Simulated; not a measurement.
# Thermal expansion of BP

BP, cubic, space group F4̄3m (No. 216); a = 4.490 Å. Computed with LDA phonons from the program in the quasi-harmonic approximation.

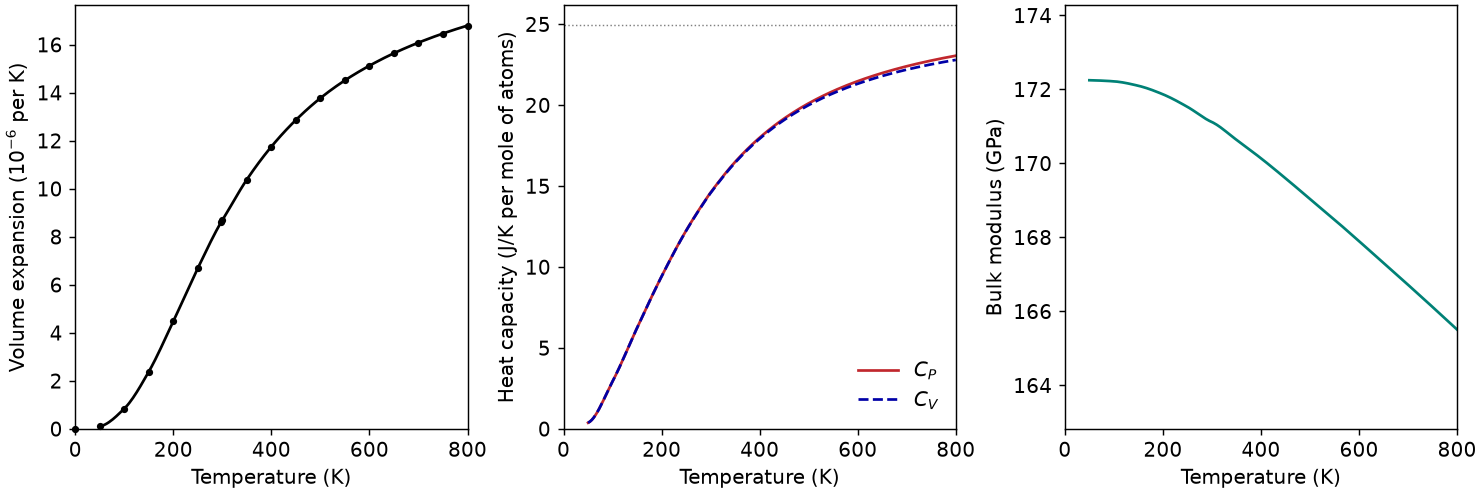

At 300 K the volume grows by 8.7 × 10⁻⁶ per kelvin, which is 2.9 × 10⁻⁶ for a length. At 800 K the heat capacity at constant pressure exceeds that at constant volume by 0.3 J/K per mole of atoms. The bulk modulus falls from 172 GPa near 0 K to 166 GPa at 800 K. The quasi-harmonic approximation behind this lets the phonons depend on the volume and on nothing else, which fails near melting.

Run time: 4 min on 4 threads of Arm Neoverse V2, shared host (DFPT phonons and thermal expansion, LDA, BP, 2 atoms, k-mesh 12×12×12, cutoff 487.2 eV, q-mesh 4×4×4).
